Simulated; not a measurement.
**Th3N4: band edges against volume**

How does the volume move the gap of Th3N4?

Program: an electronic-structure code. Level of theory: DFT PBEsol, scalar-relativistic, plane waves, PAW. Results are calculated unless marked as measured.

### Step 1. Set-up

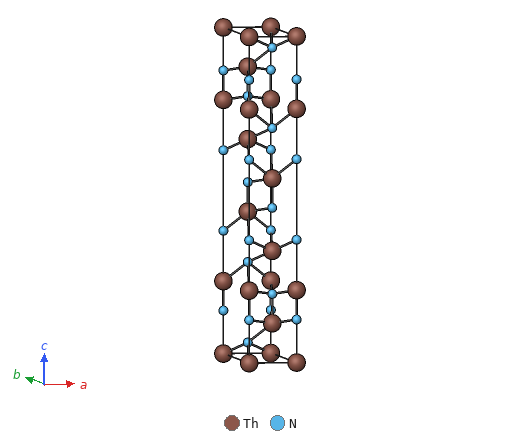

The starting structure, seen from a free direction (thorium brown, nitrogen blue). This picture shows the conventional cell, with its axes. Bonds to atoms that aren't drawn are left out. Some periodic images of atoms are drawn too.

Structure file:

```xyz
7
Lattice="1.9375 1.1186 9.1300 -1.9375 1.1186 9.1300 0.0000 -2.2372 9.1300" Properties=species:S:1:pos:R:3 pbc="T T T"
Th    1.9375    1.1186    9.1300
Th    0.0000    0.0000    6.0833
Th    0.0000    0.0000   21.3067
N     0.0000    0.0000   10.3151
N     0.0000    0.0000   17.0749
N     0.0000    0.0000    3.6155
N     0.0000    0.0000   23.7745
```

### Step 2. The cell as tabulated

The cell keeps its given size, so that the results do not carry the functional's error in volume. The ions relax in it.

Input file input.yaml:

```yaml
crystal:
  lattice:
    - [1.9375, 1.118616, 9.13]
    - [-1.9375, 1.118616, 9.13]
    - [0.0, -2.237232, 9.13]
  atoms:
    - { symbol: Th, position: [1.0, 0.0, 0.0] }
    - { symbol: Th, position: [0.2221, 0.2221, 0.2221] }
    - { symbol: Th, position: [0.7779, 0.7779, 0.7779] }
    - { symbol: "N", position: [0.3766, 0.3766, 0.3766] }
    - { symbol: "N", position: [0.6234, 0.6234, 0.6234] }
    - { symbol: "N", position: [0.132, 0.132, 0.132] }
    - { symbol: "N", position: [0.868, 0.868, 0.868] }
kpoints:
  mp_grid: { grid: [9, 9, 9] }
hamiltonian:
  xc: pbesol
scf:
  occupations: { method: gaussian, width: 0.02 }
output:
  forces: true
  stress: true
  eigenvalues: true
  populations: true
relax:
  adjacent_minimum: "off"
  f_tol: 0.001
  max_steps: 60
```

Run with:

```bash
$ dft run input.yaml --threads 4 --pin off --max-ram 9216MiB --backend cpu --events-out ev --progress --plain --runs-dir out
```

Numbers of over 12 decimals in the logs are rounded to 6 here.

The program printed:

```text
Warning: output.stress: scf.convergence.dr2_threshold = 1e-9 eV (the default of a walk held to its f_tol) is looser than the 7e-10 eV advised for a printed stress (1e-10 eV for each atom of the cell: 7). What an SCF threshold leaves in a stress goes as its square root, and in the free energy as the threshold itself, and one threshold admits the most on a small cell: [figures from the program's tests cut] Every solve  [...]
basis.fft_grid_basis auto: the FFT boxes are laid along the combinations [[1, 0, -1], [0, 1, -1], [0, 0, 1]] of the cell's own vectors, 3.875, 3.875 and 9.400 Å long. The dense box has 27×27×64 points. Along the cell's own vectors, as sized, it would have 64×64×64, 5.62 times as many. Of the 12 symmetry operations that the crystal satisfies within crystal.symmetry.tolerance (time reversal apart; of a slab, those that [...]
Th: projections on atomic orbitals take those of the free atom [Xe 4f14 5d10] 5f0 6s2 6p6 6d2 7s2, of charge +0.00 (hamiltonian.pseudopotentials.projection_atoms); the dataset's partial waves leave at most 9.8e-5 of an orbital's norm unspanned inside its sphere
Engine: dft, x86_64-unknown-linux-gnu
Pseudopotentials: kind: paw
Pseudopotential: Th, paw, valence charge 12, recommended cutoff 420 eV (normal), Th.paw
Pseudopotential: N, paw, valence charge 5, recommended cutoff 420 eV (normal), N.paw
Functional definition: PBEsol
  exchange = pbesol_x
  correlation = pbesol_c
Crystal: 7 atoms, lattice volume = 118.726 Å³
Basis set: ecut = 420 eV, 2335 PW (Γ), FFT grids on a1−a3, a2−a3, a3, exchange–correlation on 54×54×128 points (8 copies of the dense FFT grid, shifted against one another)
Bands: 35, of which v1, the nominal top of the filled ones, is band 28 counted from 1 (27 counted from 0)
Symmetry: 12 space group operations
Space group: R-3m (ITA 166), of the structure as read, at distance tolerance 4.9e-5 Å
k-points: 85 of 729
Non-local potential: Th, projectors of the file, l = 0: 3, l = 1: 2, l = 2: 2, l = 3: 3
Non-local potential: N, projectors of the file, l = 0: 2, l = 1: 2, l = 2: 1
PAW form: soft (Blöchl's): semilocal exchange-correlation on the pseudo side does not see the compensation charge
PAW frozen core: Th, regenerated for the run's functional, and the local potential with it (the file was generated under x = pbe(κ = 0.804, μ = 0.219515), c = pbe(β = 0.066725))
PAW frozen core: N, regenerated for the run's functional, and the local potential with it (the file was generated under x = pbe(κ = 0.804, μ = 0.219515), c = pbe(β = 0.066725))
PAW one-centre angular grid: Th, 590 points (default); XC on 64 Gauss nodes
PAW one-centre angular grid: N, 110 points (default); XC on 64 Gauss nodes
Initial density: superposition of atomic densities (neutral atoms: chi_scale 0, normalization atom), corrected by the library's trained network
Initial wavefunctions: pseudopotential atomic-orbital guess
Functional: x = pbesol(κ = 0.804, μ = 0.123457), c = pbesol(β = 0.046)
SCF iter   1: F=—  HF=-40694.056795 eV  |F-HF|=—  |Δ(HF+E_count)|=         —  Δρ=1.27e-2  dr2=2.09e-1  ethr=1.77e-3  ⟨swp⟩=5.8  Hψ=13753  notcnv=0  defer=3
preconditioner: auto → Resta (q_TF=auto, 2.407 Å⁻¹)  ε∞=5.4  [insulator: Δε(μ)=1.299 eV  Ē_g=11.438 eV  σ=0.020 eV  W_gap=1.00  n_scr=30 (ndim 8)  ℏωp=24.1 eV  f_vac=0.000  D(μ)=0.00/eV (n_scr^D=0)  ε∞_Penn≈5.4]
SCF iter   2: F=—  HF=-40694.021450 eV  |F-HF|=—  |Δ(HF+E_count)|=   3.53e-2  Δρ=4.23e-3  dr2=2.06e-2  ethr=3.74e-4  ⟨swp⟩=3.0  Hψ=5771  notcnv=0  defer=173
SCF iter   3: F=—  HF=-40694.018129 eV  |F-HF|=—  |Δ(HF+E_count)|=   3.32e-3  Δρ=1.52e-3  dr2=1.27e-3  ethr=3.68e-5  ⟨swp⟩=2.7  Hψ=4742  notcnv=0  defer=173
SCF iter   4: F=—  HF=-40694.018706 eV  |F-HF|=—  |Δ(HF+E_count)|=   5.76e-4  Δρ=6.29e-4  dr2=5.56e-4  ethr=2.27e-6  ⟨swp⟩=2.1  Hψ=5004  notcnv=0  defer=173
SCF iter   5: F=—  HF=-40694.018623 eV  |F-HF|=—  |Δ(HF+E_count)|=   8.23e-5  Δρ=1.15e-4  dr2=1.21e-5  ethr=9.93e-7  ⟨swp⟩=2.0  Hψ=3889  notcnv=0  defer=173
SCF iter   6: F=—  HF=-40694.018616 eV  |F-HF|=—  |Δ(HF+E_count)|=   7.05e-6  Δρ=2.55e-5  dr2=1.02e-6  ethr=2.17e-8  ⟨swp⟩=2.3  Hψ=4753  notcnv=0  defer=173
SCF iter   7: F=-40694.018616 eV  HF=-40694.018616 eV  |F-HF|=1.20e-9  |Δ(HF+E_count)|=   7.96e-8  Δρ=5.76e-6  dr2=4.63e-8  ethr=1.79e-10  ⟨swp⟩=13.0  Hψ=14893  notcnv=0
SCF 1 converged in 7 iterations: F = -40694.018616 eV  dr2 = 4.63e-8
  greatest PAW one-centre occupation: 0.980 electrons in one spin orbital (limit 2), on the Th atom at site 2 (counted from 0), in its partial waves of l = 0
relax step   1: F+E_penalty+E_count = -40694.01861629 eV  Δ(F+E_penalty+E_count) = +0.000e0 eV  max|allowed force component| = 1.497e-1 eV/Å  Δτ_max = 0.0000 Å  (7 SCF iters, dr2 threshold 1.00e-7 eV, accepted)
Initial density: handed on by an earlier stage of this run
Initial wavefunctions: those handed on with the density
iter 1 solved again at ethr=3.29e-5 eV; its pass at ethr=3.10e-3 eV (dr2=1.84e-2 eV) is discarded
SCF iter   1: F=—  HF=-40694.023724 eV  |F-HF|=—  |Δ(HF+E_count)|=         —  Δρ=2.72e-3  dr2=1.85e-2  ethr=3.29e-5  ⟨swp⟩=2.8  Hψ=9525  notcnv=0  defer=181
preconditioner: auto → Resta (q_TF=auto, 2.407 Å⁻¹)  ε∞=5.4  [insulator: Δε(μ)=1.407 eV  Ē_g=11.521 eV  σ=0.020 eV  W_gap=1.00  n_scr=30 (ndim 8)  ℏωp=24.1 eV  f_vac=0.000  D(μ)=0.00/eV (n_scr^D=0)  ε∞_Penn≈5.4]
SCF iter   2: F=—  HF=-40694.020338 eV  |F-HF|=—  |Δ(HF+E_count)|=   3.39e-3  Δρ=1.22e-3  dr2=2.35e-3  ethr=3.29e-5  ⟨swp⟩=2.9  Hψ=4282  notcnv=0  defer=181
SCF iter   3: F=—  HF=-40694.019798 eV  |F-HF|=—  |Δ(HF+E_count)|=   5.40e-4  Δρ=5.99e-4  dr2=4.74e-4  ethr=4.20e-6  ⟨swp⟩=2.0  Hψ=4464  notcnv=0  defer=181
SCF iter   4: F=—  HF=-40694.019682 eV  |F-HF|=—  |Δ(HF+E_count)|=   1.16e-4  Δρ=1.69e-4  dr2=3.21e-5  ethr=8.47e-7  ⟨swp⟩=2.0  Hψ=4202  notcnv=0  defer=181
SCF iter   5: F=—  HF=-40694.019681 eV  |F-HF|=—  |Δ(HF+E_count)|=   1.62e-6  Δρ=3.85e-5  dr2=2.31e-6  ethr=5.74e-8  ⟨swp⟩=2.4  Hψ=4379  notcnv=0  defer=181
SCF iter   6: F=—  HF=-40694.019681 eV  |F-HF|=—  |Δ(HF+E_count)|=   4.15e-7  Δρ=3.56e-5  dr2=1.76e-6  ethr=2.50e-9  ⟨swp⟩=13.4  Hψ=14644  notcnv=0
SCF iter   7: F=-40694.019681 eV  HF=-40694.019681 eV  |F-HF|=1.83e-9  |Δ(HF+E_count)|=   2.99e-7  Δρ=6.63e-6  dr2=5.05e-8  ethr=2.50e-9  ⟨swp⟩=4.8  Hψ=10190  notcnv=0
SCF 2 converged in 7 iterations: F = -40694.019681 eV  dr2 = 5.05e-8
relax step   2: F+E_penalty+E_count = -40694.01968090 eV  Δ(F+E_penalty+E_count) = -1.065e-3 eV  max|allowed force component| = 1.558e-1 eV/Å  Δτ_max = 0.0284 Å  (7 SCF iters, dr2 threshold 1.40e-6 eV, accepted)
SCF iter   1: F=—  HF=-40694.023290 eV  |F-HF|=—  |Δ(HF+E_count)|=         —  Δρ=1.05e-3  dr2=4.45e-3  ethr=9.58e-5  ⟨swp⟩=3.0  Hψ=6400  notcnv=0  defer=181
preconditioner: auto → Resta (q_TF=auto, 2.407 Å⁻¹)  ε∞=5.4  [insulator: Δε(μ)=1.404 eV  Ē_g=11.511 eV  σ=0.020 eV  W_gap=1.00  n_scr=30 (ndim 8)  ℏωp=24.1 eV  f_vac=0.000  D(μ)=0.00/eV (n_scr^D=0)  ε∞_Penn≈5.4]
SCF iter   2: F=—  HF=-40694.022586 eV  |F-HF|=—  |Δ(HF+E_count)|=   7.04e-4  Δρ=4.40e-4  dr2=4.77e-4  ethr=7.94e-6  ⟨swp⟩=3.0  Hψ=4799  notcnv=0  defer=180
SCF iter   3: F=—  HF=-40694.022499 eV  |F-HF|=—  |Δ(HF+E_count)|=   8.64e-5  Δρ=2.32e-4  dr2=6.54e-5  ethr=8.52e-7  ⟨swp⟩=2.0  Hψ=4089  notcnv=0  defer=180
SCF iter   4: F=—  HF=-40694.022489 eV  |F-HF|=—  |Δ(HF+E_count)|=   1.05e-5  Δρ=8.30e-5  dr2=7.63e-6  ethr=1.17e-7  ⟨swp⟩=2.0  Hψ=4143  notcnv=0  defer=180
SCF iter   5: F=-40694.022488 eV  HF=-40694.022488 eV  |F-HF|=5.05e-7  |Δ(HF+E_count)|=   6.22e-7  Δρ=2.31e-5  dr2=8.08e-7  ethr=2.71e-9  ⟨swp⟩=13.1  Hψ=15556  notcnv=0
SCF 3 converged in 5 iterations: F = -40694.022488 eV  dr2 = 8.08e-7
relax step   3: F+E_penalty+E_count = -40694.02248788 eV  Δ(F+E_penalty+E_count) = -2.807e-3 eV  max|allowed force component| = 4.896e-2 eV/Å  Δτ_max = 0.0208 Å  (5 SCF iters, dr2 threshold 1.52e-6 eV, accepted)
[...]
relax step   4: F+E_penalty+E_count = -40694.02256157 eV  Δ(F+E_penalty+E_count) = -7.369e-5 eV  max|allowed force component| = 7.650e-2 eV/Å  Δτ_max = 0.0044 Å  (6 SCF iters, dr2 threshold 2.37e-7 eV, accepted)
[...]
relax step   5: F+E_penalty+E_count = -40694.02282958 eV  Δ(F+E_penalty+E_count) = -2.680e-4 eV  max|allowed force component| = 5.486e-3 eV/Å  Δτ_max = 0.0026 Å  (4 SCF iters, dr2 threshold 5.78e-7 eV, accepted)
[...]
relax step   6: F+E_penalty+E_count = -40694.02283256 eV  Δ(F+E_penalty+E_count) = -2.980e-6 eV  max|allowed force component| = 1.620e-4 eV/Å  Δτ_max = 0.0005 Å  (5 SCF iters, dr2 threshold 1.88e-9 eV, accepted)
iter 1 solved again at ethr=2.17e-12 eV; its pass at ethr=3.10e-3 eV (dr2=1.21e-9 eV) is discarded
SCF iter   1: F=—  HF=-40694.022855 eV  |F-HF|=—  |Δ(HF+E_count)|=         —  Δρ=1.08e-6  dr2=1.25e-9  ethr=2.17e-12  ⟨swp⟩=2.7  Hψ=10506  notcnv=0
SCF iter   2: F=-40694.022833 eV  HF=-40694.022833 eV  |F-HF|=1.53e-10  |Δ(HF+E_count)|=   2.26e-5  Δρ=5.66e-7  dr2=3.74e-10  ethr=1.79e-12  ⟨swp⟩=3.0  Hψ=12943  notcnv=0
SCF 7 converged in 2 iterations: F = -40694.022833 eV  dr2 = 3.74e-10
relax step   7: F+E_penalty+E_count = -40694.02283256 eV  Δ(F+E_penalty+E_count) = -3.856e-10 eV  max|allowed force component| = 1.482e-4 eV/Å  Δτ_max = 0.0000 Å  (2 SCF iters, accepted)
SCF converged after 2 iterations
Free energy (F): -40694.022833 eV
Harris-Foulkes:  -40694.022833 eV  (|F-HF|=1.53e-10)
Internal energy: -40694.022833 eV  (E = F + TS)
E sigma→0 (E₀):  -40694.022833 eV
Fermi energy:    14.374845 eV
--- Per-component energies (eV) ---
  E_band       = 103.498773
  E_kinetic    = 1198.968181
  E_local      = -1622.259427  (includes V_loc(G=0)·N_el)
  E_nonlocal   = 663.383218
  E_hartree    = 461.266816
  E_xc         = -1399.909202
  E_vxc        = -842.091647  (∫ρ·V_xc dr)
  E_paw        = -36109.562686  (= ΣΔE_a)
  E_vpaw       = -217.035728  (= ΣTr[D̂ρ^β])
  E_aug_tail   = 0.000358  (compensation charges beyond the density's cutoff)
  E_ewald      = -3886.434471
  E_core_change = 0.524381  (= ΣΔE_core)
  E_smearing   = -0.000000  (= −TS)
  E_closure    = 0.000000  (closes the sum)
  Σ components = -40694.022833   (vs F -40694.022833, Δ=0.00e0)
--- Forces (eV/Å), atoms counted from 1 ---
  atom   1  Th     0.00000000    -0.00000000    -0.00000000
  atom   2  Th    -0.00000000    -0.00000000    -0.00014824
  atom   3  Th     0.00000000     0.00000000     0.00014824
  atom   4  N      0.00000000     0.00000000     0.00009673
  atom   5  N     -0.00000000    -0.00000000    -0.00009673
  atom   6  N      0.00000000     0.00000000    -0.00004281
  atom   7  N     -0.00000000    -0.00000000     0.00004281
  max |Σ_I F_I| component: 4.63e-18 eV/Å
--- Stress (GPa, compression-positive) ---
       -4.065413       0.000000       0.000000
        0.000000      -4.065413       0.000000
        0.000000       0.000000      -3.864497
  P = ⅓ Tr σ = -3.9984 GPa (-39.984 kbar)
--- Band table (eV; the first three rows and the last of 85) ---
  k-point 0: bands = [... 24 lower, 11.2933, 12.5853, 12.5853, 13.0724, 15.4019, 15.7731, 16.0375, 16.0375, ... 3 higher]
  k-point 1: bands = [... 24 lower, 11.8944, 12.2827, 12.5907, 12.9621, 15.4988, 15.5911, 16.1735, 16.3716, ... 3 higher]
  k-point 2: bands = [... 24 lower, 12.0960, 12.3084, 12.6590, 12.8461, 15.2726, 15.8201, 16.4754, 16.4871, ... 3 higher]
  k-point 84: bands = [... 24 lower, 11.8530, 12.3579, 12.6157, 12.9512, 15.6285, 15.9633, 16.2460, 16.2818, ... 3 higher]
--- Relaxed structure (7 steps of the walk, 7 accepted, 0 SCFs on fresh bases) ---
  F+E_penalty+E_count = -40694.02283256 eV   max|allowed force component| = 1.482e-4 eV/Å
  atoms:
    - { symbol: Th, position: [1.000000, -1.1102230246251565e-16, 0.0] }
    - { symbol: Th, position: [0.221741, 0.221741, 0.221741] }
    - { symbol: Th, position: [0.778259, 0.778259, 0.778259] }
    - { symbol: N, position: [0.376862, 0.376862, 0.376862] }
    - { symbol: N, position: [0.623138, 0.623138, 0.623138] }
    - { symbol: N, position: [0.132748, 0.132748, 0.132748] }
    - { symbol: N, position: [0.867252, 0.867252, 0.867252] }
--- Löwdin populations: 7 sites ---
  site symbol       q [e]
     0     Th     11.2606
     1     Th     11.2563
     2     Th     11.2563
     3      N      5.6095
     4      N      5.6095
     5      N      5.4376
     6      N      5.4376
  spilling = 0.002366 (of n_electrons = 56.000000)
```

Run time: 13 s. Hardware: 4 threads of AMD EPYC 9B45 (Zen 5), shared host; peak memory 0.7 GiB.

The steps of the relaxation:

```
step  energy less that of the first step (eV)  largest force component (eV/Å)
   1                                   0.0000                          0.1497
   2                                  -0.0011                          0.1558
   3                                  -0.0039                          0.0490
   4                                  -0.0039                          0.0765
   5                                  -0.0042                          0.0055
   6                                  -0.0042                          0.0002
   7                                  -0.0042                          0.0001
```

The run keeps the 12 symmetry operations that it works with, so distortions that break them were not tested.

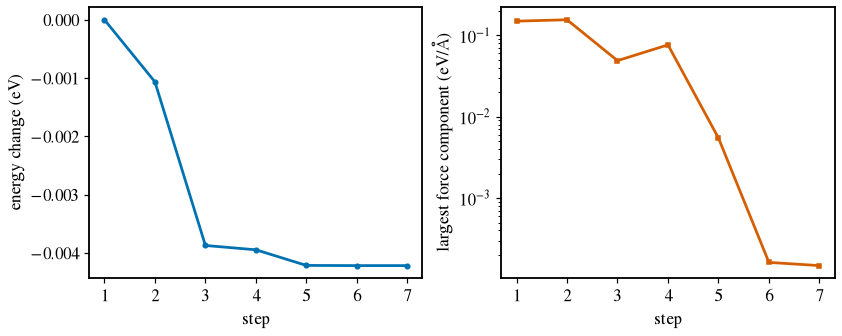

Energy and largest force along the relaxation.

The atoms that moved most (Å):

```csv
atom,dx,dy,dz,length
N7,0.000,0.000,-0.020,0.020
N6,0.000,0.000,0.020,0.020
Th2,0.000,0.000,-0.010,0.010
Th3,0.000,0.000,0.010,0.010
N5,0.000,0.000,-0.007,0.007
N4,0.000,0.000,0.007,0.007
```

Numbers from this step:

* free energy: -40694.0228 eV
* pressure: -3.998 GPa
* energy per atom: -5813.4318 eV
* volume per atom: 16.96 Å³/atom
* VBM k: 0, 0.3333, -0.3333
* CBM k: 0.1111, -0.3333, -0.3333
* gap on the ground-state mesh: 1.408 eV
* direct gap on the ground-state mesh: 1.837 eV

The relaxation ends 0.6 meV an atom lower, with a largest force component of 1.5e-4 eV/Å.

### Step 3. Curvature at the band edges

The curvature is taken from levels at small steps around each extremum, in 13 directions and at two step lengths.

Input file input.yaml:

```yaml
crystal:
  lattice:
    - [1.9374998731, 1.1186160733, 9.13]
    - [-1.9374998731, 1.1186160733, 9.13]
    - [0.0, -2.2372321466, 9.13]
  atoms:
    - { symbol: Th, position: [1.0, 0.0, 0.0] }
    - { symbol: Th, position: [0.2217405347, 0.2217405347, 0.2217405347] }
    - { symbol: Th, position: [0.7782594653, 0.7782594653, 0.7782594653] }
    - { symbol: "N", position: [0.3768617894, 0.3768617894, 0.3768617894] }
    - { symbol: "N", position: [0.6231382106, 0.6231382106, 0.6231382106] }
    - { symbol: "N", position: [0.1327483349, 0.1327483349, 0.1327483349] }
    - { symbol: "N", position: [0.8672516651, 0.8672516651, 0.8672516651] }
kpoints:
  mp_grid: { grid: [9, 9, 9] }
hamiltonian:
  xc: pbesol
scf:
  occupations: { method: gaussian, width: 0.01 }
  n_extra_bands: 13
output:
  eigenvalues: true
  eigenstates:
    kpoints:
      - [0.0, -0.5, -0.5]
      - [0.002466901, -0.502466901, -0.5]
      - [0.001424266, -0.498575734, -0.502848532]
      - [0.011624677, -0.488375323, -0.488375323]
      - [0.002751471, -0.500737254, -0.502014217]
      - [0.000737254, -0.502751471, -0.497985783]
      - [0.009964251, -0.493524475, -0.491780112]
      - [-0.006475525, -0.509964251, -0.508219888]
      [... 151 more points cut here ...]
checkpoint:
  read: start.run
  write: ck
  compress: false
  write_wavefunctions: false
  write_every: 100000
```

The program printed:

```text
Warning: checkpoint.read: basis.xc_grid differs: saved 2, current 1 (points along each axis for each point of the dense box; where the key is left out runs that use forces, runs that use the stress, dielectric runs by a finite field, finite-displacement phonons, runs of phonons.displacement_patterns under a GGA or a meta-GGA, phonons by method: dfpt, dielectric runs by the response, runs on support functions, runs on [...]
[...]
Crystal: 7 atoms, lattice volume = 118.726 Å³
Basis set: ecut = 420 eV, 2335 PW (Γ), FFT grids on a1−a3, a2−a3, a3
Bands: 41, of which v1, the nominal top of the filled ones, is band 28 counted from 1 (27 counted from 0)
Symmetry: 12 space group operations
[...]
k-points: 85 of 729
[...]
SCF iter   2: F=-40694.022830 eV  HF=-40694.022830 eV  |F-HF|=4.37e-11  |Δ(HF+E_count)|=   2.59e-7  Δρ=3.24e-7  dr2=1.40e-10  ethr=1.00e-12  ⟨swp⟩=7.8  Hψ=13643  notcnv=0
SCF 1 converged in 2 iterations: F = -40694.022830 eV  dr2 = 1.40e-10
[...]
NSCF: frozen V_eff on 159 k-points
SCF converged after 2 iterations
Free energy (F): -40694.022830 eV
[...]
Internal energy: -40694.022830 eV  (E = F + TS)
E sigma→0 (E₀):  -40694.022830 eV
Fermi energy:    14.374744 eV
[...]
--- Band table (eV; the first three rows and the last of 85) ---
  k-point 0: bands = [... 24 lower, 11.2933, 12.5853, 12.5853, 13.0724, 15.4019, 15.7731, 16.0375, 16.0375, ... 9 higher]
  k-point 1: bands = [... 24 lower, 11.8944, 12.2827, 12.5907, 12.9621, 15.4988, 15.5911, 16.1735, 16.3716, ... 9 higher]
  k-point 2: bands = [... 24 lower, 12.0960, 12.3084, 12.6590, 12.8461, 15.2726, 15.8201, 16.4754, 16.4871, ... 9 higher]
  k-point 84: bands = [... 24 lower, 11.8530, 12.3579, 12.6157, 12.9512, 15.6285, 15.9633, 16.2460, 16.2818, ... 9 higher]
```

The job ended after 4.3 s (4 threads; peak memory 0.7 GiB; 16 s of CPU time).

Numbers from this step:

- gap: 1.388 eV
- least direct gap at the extrema: 1.825 eV

Principal masses from central differences at 0.008 and 0.03 1/Å; none where several bands meet, where no mass tensor could be fitted or where the gap at the point is too small for a parabola. Band extrema:

```
      band            point  k1      k2       k3  valleys in the zone  degeneracy  E - E_VBM (eV)  direct gap there (eV)  m1 (m_e)  m2 (m_e)  m3 (m_e)  DOS mass of one valley (m_e)  conductivity mass (m_e)  non-parabolicity (1/eV)
conduction                F   0    -0.5     -0.5                    3           1           1.388                  2.092     0.499     0.703      4.42                          1.16                    0.821                        -
   valence  (0,-0.66,-0.34)   0  0.3405  -0.3405                    6           1               0                  1.825     0.613     0.892      15.8                          2.05                     1.07                        -
   valence                Γ   0       0        0                    1           1         -0.6009                  2.329     0.484      1.03      1.04                         0.803                     0.75                        -
```

Cartesian directions of the cell. Directional masses, by row:

```csv
band,point,branch from the edge,offset from the edge (eV),m along 100 (m_e),m along 010 (m_e),m along 001 (m_e),m along 110 (m_e),m along 101 (m_e),m along 011 (m_e),m along 111 (m_e)
conduction,F,1,0,0.96,0.772,0.764,1.06,0.519,0.573,0.538
valence,"(0,-0.66,-0.34)",1,0,0.664,0.801,14.3,0.628,1.41,1.63,0.993
valence,Γ,1,0,1.01,1.01,0.469,1.01,0.67,0.666,0.763
```

The refined gap is 1.388 eV, 19 meV under the value on the ground-state mesh, which misses an extremum. Spin–orbit coupling is left out, and with these heavy atoms it can move the edges and change the masses.

(Part 1 of 4 ends here.)

[Launcher and loader lines and one remark on files are left out of these logs.]

[Logs are printed without paths, hosts, clocks, repeated set-up lines and the standing remarks that a program may print on its own settings, such as how far it seeks lower states.]

[Hosts, paths, dates, database ids (printed as entryN), source tags and the programs' standing remarks are cut or masked in the printed files.]
